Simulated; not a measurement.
**Run report: C2H8F2MoO4, molecular dynamics**

C2H8F2MoO4, computed with RKS r2SCAN/def2-SVP.

The geometry comes from this level: PBE0-D4/def2-TZVP. Figures and captions count atoms from 1; the log counts them from 0 in places.

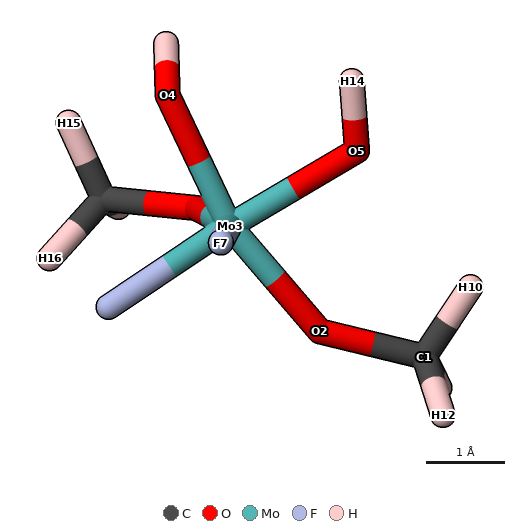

The input geometry (stick view, seen at a tilt; atoms are numbered from 1 in the order of the input). Sticks mark near contacts. Bond lengths as drawn: C–H 1.09 to 1.10 Å, C–O 1.39 Å, F–Mo 1.85 to 1.89 Å, H–O 0.96 Å and Mo–O 1.82 to 1.92 Å.

**The input**
```yaml
crystal:
  periodic: [false, false, false]
  atoms:
    - {symbol: C, position_ang: [2.789751, 0.229772, -0.228985]}
    - {symbol: O, position_ang: [1.542699, 0.463500, 0.342434]}
    - {symbol: Mo, position_ang: [-0.225730, 0.710832, -0.020985]}
    - {symbol: O, position_ang: [-1.915207, 0.898284, -0.864988]}
    - {symbol: O, position_ang: [0.427039, 0.420838, -1.798406]}
    - {symbol: F, position_ang: [-0.766719, 1.096163, 1.744765]}
    - {symbol: F, position_ang: [-0.153917, 2.557243, -0.137544]}
    - {symbol: O, position_ang: [-0.725871, -1.014498, 0.414925]}
    - {symbol: C, position_ang: [-1.740046, -1.552500, 1.203723]}
    - {symbol: H, position_ang: [2.679835, 0.189642, -1.316540]}
    - {symbol: H, position_ang: [3.186548, -0.717915, 0.144584]}
    - {symbol: H, position_ang: [3.464988, 1.043450, 0.048135]}
    - {symbol: H, position_ang: [-2.361519, 0.126525, -1.222929]}
    - {symbol: H, position_ang: [-0.193464, 0.627186, -2.501943]}
    - {symbol: H, position_ang: [-2.710146, -1.447204, 0.702523]}
    - {symbol: H, position_ang: [-1.781145, -1.019663, 2.159082]}
    - {symbol: H, position_ang: [-1.536097, -2.612053, 1.372449]}
basis:
  gaussian: {orbitals: def2-SVP}
hamiltonian: {xc: {name: r2SCAN}}
md: {timestep: 0.5 fs, n_steps: 20, ensemble: nve, temperature: 500, initial_velocities: maxwell_boltzmann, seed: 549}
```

Run as:
```bash
dft run in.yaml --threads 4 --pin off --events-out ev --progress --plain --max-ram 66560MiB --backend cuda --devices 0, --max-vram 37GiB
```

**The program's output**
```
Functional definition: r2SCAN
  name "r2SCAN"
  cite "Furness, Kaplan, Ning, Perdew & Sun, J. Phys. Chem. Lett. 11, 8208 (2020) doi:10.1021/acs.jpclett.0c02405"
  cite "Furness, Kaplan, Ning, Perdew & Sun, J. Phys. Chem. Lett. 11, 9248 (2020) doi:10.1021/acs.jpclett.0c03077"
  parent r2scan
  parameter k0 = 0.174
  parameter k1 = 0.065
  parameter a1 = 4.9479
  exchange = r2scan_x(k0 = k0, k1 = k1, a1 = a1)
  correlation = r2scan_c
1951 factors; their error is unknown
mean field evaluation 1: about -17643.7596 eV, gradient 1.1e2 eV
mean field evaluation 2: about -17357.7358 eV, gradient 3.4e2 eV
mean field evaluation 4: about -17666.4228 eV, gradient 3.6e1 eV
mean field evaluation 8: about -17668.7109 eV, gradient 1.1e0 eV
mean field evaluation 16: about -17668.6547 eV, gradient 2.4e-2 eV
mean field -17668.65470106 eV, -649.3110840198 hartree, gradient 2.3e-5 eV, S^2 0.000000; 0 other end points of the search recorded, 0 dependent functions left out
the calculation of the forces begins
reference -17668.65472671 eV, -649.3110849623 hartree; 42, 42 occupied and 141, 141 virtual orbitals, 1951 factors
md step     0: t =     0.00 fs  T =   500.0 K  F+E_penalty+E_count = -17668.65470106 eV  E_kin = 0.969450 eV  conserved = -17667.68525107 eV  (39 SCF iters)
these checks for a lower state are left out or cut short: starts, cluster_reference, orbital_swaps, neighbouring_geometries, increment
1951 factors; their error is unknown
mean field evaluation 32: about -17668.6450 eV, gradient 2.2e-5 eV
mean field -17668.64500597 eV, -649.3107277318 hartree, gradient 2.2e-5 eV, S^2 0.000000; 0 other end points of the search recorded, 0 dependent functions left out
[... from here on the field's lines of each further geometry are left out, up to the last ...]
md step     1: t =     0.50 fs  T =   495.1 K  F+E_penalty+E_count = -17668.64500597 eV  E_kin = 0.959910 eV  conserved = -17667.68509621 eV  (38 SCF iters)
md step     2: t =     1.00 fs  T =   475.6 K  F+E_penalty+E_count = -17668.60663974 eV  E_kin = 0.922211 eV  conserved = -17667.68442847 eV  (38 SCF iters)
md step     3: t =     1.50 fs  T =   446.8 K  F+E_penalty+E_count = -17668.54994955 eV  E_kin = 0.866361 eV  conserved = -17667.68358871 eV  (37 SCF iters)
md step     4: t =     2.00 fs  T =   415.3 K  F+E_penalty+E_count = -17668.48806949 eV  E_kin = 0.805156 eV  conserved = -17667.68291306 eV  (38 SCF iters)
md step     5: t =     2.50 fs  T =   386.4 K  F+E_penalty+E_count = -17668.43180755 eV  E_kin = 0.749250 eV  conserved = -17667.68255774 eV  (38 SCF iters)
md step     6: t =     3.00 fs  T =   363.4 K  F+E_penalty+E_count = -17668.38712330 eV  E_kin = 0.704640 eV  conserved = -17667.68248354 eV  (38 SCF iters)
md step     7: t =     3.50 fs  T =   347.1 K  F+E_penalty+E_count = -17668.35549969 eV  E_kin = 0.672925 eV  conserved = -17667.68257496 eV  (38 SCF iters)
md step     8: t =     4.00 fs  T =   336.7 K  F+E_penalty+E_count = -17668.33560958 eV  E_kin = 0.652862 eV  conserved = -17667.68274710 eV  (38 SCF iters)
md step     9: t =     4.50 fs  T =   331.0 K  F+E_penalty+E_count = -17668.32466453 eV  E_kin = 0.641693 eV  conserved = -17667.68297184 eV  (38 SCF iters)
md step    10: t =     5.00 fs  T =   327.9 K  F+E_penalty+E_count = -17668.31895623 eV  E_kin = 0.635708 eV  conserved = -17667.68324773 eV  (38 SCF iters)
md step    11: t =     5.50 fs  T =   325.2 K  F+E_penalty+E_count = -17668.31403746 eV  E_kin = 0.630491 eV  conserved = -17667.68354612 eV  (38 SCF iters)
md step    12: t =     6.00 fs  T =   320.5 K  F+E_penalty+E_count = -17668.30528201 eV  E_kin = 0.621497 eV  conserved = -17667.68378510 eV  (38 SCF iters)
md step    13: t =     6.50 fs  T =   312.2 K  F+E_penalty+E_count = -17668.28918842 eV  E_kin = 0.605341 eV  conserved = -17667.68384693 eV  (38 SCF iters)
md step    14: t =     7.00 fs  T =   299.9 K  F+E_penalty+E_count = -17668.26515204 eV  E_kin = 0.581516 eV  conserved = -17667.68363606 eV  (38 SCF iters)
md step    15: t =     7.50 fs  T =   285.6 K  F+E_penalty+E_count = -17668.23681238 eV  E_kin = 0.553654 eV  conserved = -17667.68315806 eV  (38 SCF iters)
md step    16: t =     8.00 fs  T =   273.0 K  F+E_penalty+E_count = -17668.21182529 eV  E_kin = 0.529259 eV  conserved = -17667.68256592 eV  (38 SCF iters)
md step    17: t =     8.50 fs  T =   266.8 K  F+E_penalty+E_count = -17668.19943018 eV  E_kin = 0.517310 eV  conserved = -17667.68211988 eV  (37 SCF iters)
md step    18: t =     9.00 fs  T =   270.5 K  F+E_penalty+E_count = -17668.20649659 eV  E_kin = 0.524447 eV  conserved = -17667.68204964 eV  (37 SCF iters)
md step    19: t =     9.50 fs  T =   284.5 K  F+E_penalty+E_count = -17668.23407201 eV  E_kin = 0.551657 eV  conserved = -17667.68241466 eV  (37 SCF iters)
the calculation of the forces begins
reference -17668.27647836 eV, -649.2971845918 hartree; 42, 42 occupied and 141, 141 virtual orbitals, 1951 factors
1951 factors; their error is unknown
mean field evaluation 192: about -17668.2765 eV, gradient 4.2e-5 eV
mean field -17668.27645258 eV, -649.2971836445 hartree, gradient 2.3e-5 eV, S^2 0.000000; 1 other end points of the search recorded, 0 dependent functions left out
the calculation of the forces begins
reference -17668.27647836 eV, -649.2971845918 hartree; 42, 42 occupied and 141, 141 virtual orbitals, 1951 factors
md step    20: t =    10.00 fs  T =   306.0 K  F+E_penalty+E_count = -17668.27645258 eV  E_kin = 0.593377 eV  conserved = -17667.68307537 eV  (40 SCF iters)
```

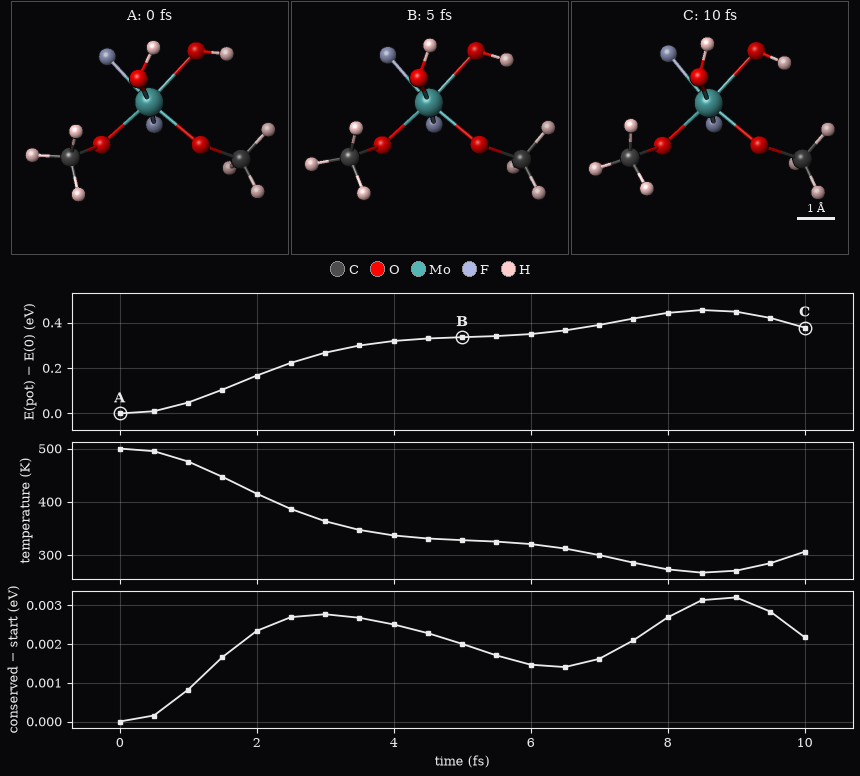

Frames of the molecular dynamics (ball-and-stick, seen at an oblique angle) above the curves, on which the letters mark them. The trajectory kept here has 21 frames over 10 fs. The temperature starts at 500 K, ranges from 267 to 500 K and averages 297 K over the second half. The potential energy ends 0.378 eV above its first value. The conserved quantity stays within 0.0032 eV. After an unweighted best fit of the last frame on the first, the root-mean-square displacement is 0.17 Å, and H12 has moved furthest (0.33 Å).

```
Total energy: -17668.27647836 eV, -649.2971845918 hartree
Atom 0 at     2.816707     0.211369    -0.255623 Å, force    -2.139145    -0.772842    -0.556360 eV/Å
Atom 1 at     1.540194     0.421154     0.339642 Å, force     1.442816     0.350022     0.112607 eV/Å
Atom 2 at    -0.212551     0.711229     0.008174 Å, force    -0.657663     1.655709    -1.725451 eV/Å
Atom 3 at    -1.914330     0.898350    -0.874539 Å, force     0.499095     0.838065     0.671809 eV/Å
Atom 4 at     0.400887     0.434055    -1.838119 Å, force     0.395307     0.055489     0.664021 eV/Å
Atom 5 at    -0.786749     1.129674     1.763333 Å, force     0.109422    -0.079782    -0.227892 eV/Å
Atom 6 at    -0.210121     2.582020    -0.211118 Å, force     0.227890    -0.467795     0.269143 eV/Å
Atom 7 at    -0.688780    -1.006641     0.408827 Å, force    -1.114262    -1.259592     1.370309 eV/Å
Atom 8 at    -1.769158    -1.577715     1.181066 Å, force     1.344697    -0.245469    -1.581768 eV/Å
Atom 9 at     2.683403     0.420089    -1.336610 Å, force     0.399967     0.245467     0.258607 eV/Å
Atom 10 at     3.011766    -0.846147    -0.131764 Å, force     0.371303    -0.702480    -0.031119 eV/Å
Atom 11 at     3.551499     0.758736     0.284495 Å, force     0.871811     0.984880     0.369866 eV/Å
Atom 12 at    -2.218736     0.020158    -1.043497 Å, force    -0.760826    -1.165849    -0.534744 eV/Å
Atom 13 at    -0.073977     0.754218    -2.620986 Å, force    -0.238986    -0.020228     0.384958 eV/Å
Atom 14 at    -2.623286    -1.541659     0.530222 Å, force    -1.063949    -0.063215    -0.390214 eV/Å
Atom 15 at    -1.977528    -1.029884     2.076572 Å, force     0.115820     0.788753     0.883081 eV/Å
Atom 16 at    -1.543942    -2.625553     1.398493 Å, force     0.196703    -0.141133     0.063147 eV/Å
Dipole moment:     0.215882    -0.964784    -0.193580 e Å
```

**Trajectory as extended XYZ (Å, eV, eV/Å), 6 of the 21 frames kept, from step=0 to step=20**
```
17
Properties=species:S:1:pos:R:3:forces:R:3 step=0 time_fs=0.0 energy=-17668.65470 temperature=500.0
C     2.7898    0.2298   -0.2290   -0.1396   0.0193   0.1211
O     1.5427    0.4635    0.3424    0.4761  -0.0521   0.1542
Mo   -0.2257    0.7108   -0.0210   -0.1873   0.3549   0.0080
O    -1.9152    0.8983   -0.8650   -0.1110   0.2538   0.0531
O     0.4270    0.4208   -1.7984    0.3188  -0.1111  -0.0016
F    -0.7667    1.0962    1.7448   -0.1096  -0.0018   0.1973
F    -0.1539    2.5572   -0.1375    0.0557   0.3243  -0.0607
O    -0.7259   -1.0145    0.4149   -0.0916  -0.4087   0.0393
C    -1.7400   -1.5525    1.2037    0.1743   0.0064  -0.1243
H     2.6798    0.1896   -1.3165   -0.0370  -0.0095  -0.3254
H     3.1865   -0.7179    0.1446    0.1466  -0.2699   0.0986
H     3.4650    1.0434    0.0481    0.2183   0.2229   0.0740
H    -2.3615    0.1265   -1.2229   -0.1931  -0.2947  -0.1531
H    -0.1935    0.6272   -2.5019   -0.2374   0.0787  -0.2937
H    -2.7101   -1.4472    0.7025   -0.2961   0.0370  -0.1442
H    -1.7811   -1.0197    2.1591   -0.0122   0.1684   0.2887
H    -1.5361   -2.6121    1.3724    0.0250  -0.3178   0.0687
17
Properties=species:S:1:pos:R:3:forces:R:3 step=4 time_fs=2.0 energy=-17668.48807 temperature=415.3
C     2.7969    0.2293   -0.2424    0.5283  -0.1134   2.1645
O     1.5346    0.4544    0.3414    1.2352   0.0328   0.0950
Mo   -0.2227    0.7099   -0.0145   -0.4151   0.9483  -0.4622
O    -1.9142    0.8992   -0.8675    0.2872   0.9076   0.3960
O     0.4211    0.4234   -1.8062   -0.0778   0.0733  -0.4320
F    -0.7706    1.1030    1.7483   -0.0680  -0.0149   0.1149
F    -0.1656    2.5622   -0.1526    0.0884   0.1652   0.0071
O    -0.7138   -1.0060    0.4077   -0.6974  -1.1215   0.8615
C    -1.7449   -1.5615    1.2026   -0.5924   1.3097  -0.0003
H     2.6496    0.2128   -1.3041    0.1522   0.2318  -1.1212
H     3.1493   -0.7790    0.1085   -0.0791   0.5875  -0.2603
H     3.5293    1.0184    0.1496   -0.8487  -0.8060  -0.7173
H    -2.3192    0.1015   -1.1739   -0.6231  -1.0125  -0.4769
H    -0.1683    0.6549   -2.5500    0.1962  -0.0972   0.4379
H    -2.7129   -1.4568    0.6267    0.5288  -0.1032   0.5727
H    -1.8399   -1.0131    2.2050    0.2011  -0.4196  -1.1939
H    -1.5483   -2.6114    1.3857    0.1844  -0.5680   0.0145
17
Properties=species:S:1:pos:R:3:forces:R:3 step=8 time_fs=4.0 energy=-17668.33561 temperature=336.7
C     2.8054    0.2283   -0.2496    0.1712  -0.5506   1.8980
O     1.5294    0.4455    0.3407    1.7705   0.1196   0.0723
Mo   -0.2198    0.7093   -0.0081   -0.5899   1.4151  -0.9089
O    -1.9127    0.9019   -0.8692   -0.3927  -0.5605  -0.0457
O     0.4150    0.4261   -1.8150   -0.0255   0.1147  -0.3252
F    -0.7747    1.1098    1.7522   -0.0257  -0.0314   0.0357
F    -0.1772    2.5675   -0.1676    0.1204   0.0048   0.0747
O    -0.7033   -1.0002    0.4025   -1.1000  -1.6188   1.4216
C    -1.7514   -1.5668    1.2014   -0.5770   1.0140  -0.3395
H     2.6257    0.2446   -1.3291    0.4543   0.3851  -0.3115
H     3.1099   -0.8194    0.0632   -0.0563   0.8681  -0.3636
H     3.5637    0.9657    0.2249   -1.1180  -0.8584  -1.1040
H    -2.2969    0.0454   -1.1404    0.0237   0.4203  -0.0115
H    -0.1371    0.6793   -2.5832    0.1735  -0.1292   0.6275
H    -2.6976   -1.4701    0.5714    0.6530  -0.1630   0.8725
H    -1.8910   -1.0207    2.2090    0.3614  -0.4112  -1.4515
H    -1.5540   -2.6298    1.3992    0.1574  -0.0185  -0.1410
17
Properties=species:S:1:pos:R:3:forces:R:3 step=12 time_fs=6.0 energy=-17668.30528 temperature=320.5
C     2.8143    0.2257   -0.2510   -1.1370  -0.8923   0.2120
O     1.5285    0.4368    0.3401    1.9545   0.2177   0.0806
Mo   -0.2171    0.7093   -0.0021   -0.6632   1.6702  -1.2835
O    -1.9121    0.9033   -0.8710   -0.6866  -1.4889  -0.1641
O     0.4089    0.4290   -1.8244    0.5061  -0.0916   0.5538
F    -0.7788    1.1165    1.7560    0.0164  -0.0487  -0.0486
F    -0.1885    2.5727   -0.1824    0.1522  -0.1592   0.1425
O    -0.6955   -0.9983    0.4007   -1.2562  -1.7713   1.6705
C    -1.7595   -1.5690    1.1990    0.3140  -0.2036  -1.1062
H     2.6190    0.2906   -1.3651    0.7051   0.3635   0.8722
H     3.0689   -0.8291    0.0047    0.1528   0.3245  -0.2263
H     3.5583    0.8828    0.2602   -0.3977  -0.0035  -0.7360
H    -2.2751    0.0033   -1.1085    0.3128   1.3139   0.1470
H    -0.1009    0.6997   -2.5949   -0.3456   0.0932   0.0309
H    -2.6598   -1.4894    0.5475   -0.0210  -0.1375   0.5220
H    -1.9290   -1.0422    2.1614    0.3193   0.2175  -0.4086
H    -1.5538   -2.6488    1.4074    0.0742   0.5962  -0.2581
17
Properties=species:S:1:pos:R:3:forces:R:3 step=16 time_fs=8.0 energy=-17668.21182 temperature=273.0
C     2.8194    0.2202   -0.2516   -2.6021  -1.0676  -1.2107
O     1.5322    0.4286    0.3398    1.8107   0.3048   0.1052
Mo   -0.2147    0.7099    0.0033   -0.6635   1.7410  -1.5535
O    -1.9130    0.9015   -0.8730   -0.1846  -0.6261   0.2274
O     0.4041    0.4317   -1.8325    0.7554  -0.2033   1.1030
F    -0.7828    1.1232    1.7598    0.0614  -0.0648  -0.1404
F    -0.1995    2.5777   -0.1970    0.1885  -0.3223   0.2093
O    -0.6907   -1.0005    0.4028   -1.2380  -1.6122   1.6335
C    -1.7666   -1.5718    1.1930    1.4965  -1.1204  -1.9544
H     2.6384    0.3502   -1.3706    0.6890   0.2600   1.1233
H     3.0337   -0.8277   -0.0622    0.3618  -0.5861  -0.0524
H     3.5398    0.8009    0.2695    0.9049   1.1498   0.2229
H    -2.2437    0.0057   -1.0725   -0.1516   0.3805  -0.1781
H    -0.0771    0.7233   -2.6045   -0.5952   0.2235  -0.2645
H    -2.6238   -1.5139    0.5423   -1.0012  -0.0836  -0.2271
H    -1.9554   -1.0544    2.1001    0.0894   1.0580   1.1461
H    -1.5506   -2.6470    1.4063    0.0785   0.5688  -0.1897
17
Properties=species:S:1:pos:R:3:forces:R:3 step=20 time_fs=10.0 energy=-17668.27645 temperature=306.0
C     2.8167    0.2114   -0.2556   -2.1391  -0.7728  -0.5564
O     1.5402    0.4212    0.3396    1.4428   0.3500   0.1126
Mo   -0.2126    0.7112    0.0082   -0.6577   1.6557  -1.7255
O    -1.9143    0.8983   -0.8745    0.4991   0.8381   0.6718
O     0.4009    0.4341   -1.8381    0.3953   0.0555   0.6640
F    -0.7867    1.1297    1.7633    0.1094  -0.0798  -0.2279
F    -0.2101    2.5820   -0.2111    0.2279  -0.4678   0.2691
O    -0.6888   -1.0066    0.4088   -1.1143  -1.2596   1.3703
C    -1.7692   -1.5777    1.1811    1.3447  -0.2455  -1.5818
H     2.6834    0.4201   -1.3366    0.4000   0.2455   0.2586
H     3.0118   -0.8461   -0.1318    0.3713  -0.7025  -0.0311
H     3.5515    0.7587    0.2845    0.8718   0.9849   0.3699
H    -2.2187    0.0202   -1.0435   -0.7608  -1.1658  -0.5347
H    -0.0740    0.7542   -2.6210   -0.2390  -0.0202   0.3850
H    -2.6233   -1.5417    0.5302   -1.0639  -0.0632  -0.3902
H    -1.9775   -1.0299    2.0766    0.1158   0.7888   0.8831
H    -1.5439   -2.6256    1.3985    0.1967  -0.1411   0.0631
```

**Results in brief**

| quantity | value |
| --- | --- |
| outcome | finished |
| mean temperature over the second half | 297 K |
| trajectory | 20 steps, 10 fs |
| ensemble | nve |
| temperature in the input | 500 K |
| time step | 0.5 fs |
| potential energy (last step) | −17668.2765 eV |
| SCF solution under orbital rotations (last step) | stable |
| largest force (length of the vector) (last step) | 2.480 eV/Å |
| dipole moment (last step) | 4.84 D |
| hardware | 4 CPU threads, shared host |
| wall time | 25 s (CPU time 53 s) |
| peak memory | 0.89 GiB |

**Notes**

So short a trajectory is not equilibrated.

Hardware: one NVIDIA H100 GPU, with 4 threads of AMD EPYC 7R13. The machine and GPU were shared with other jobs. The program was a development build.
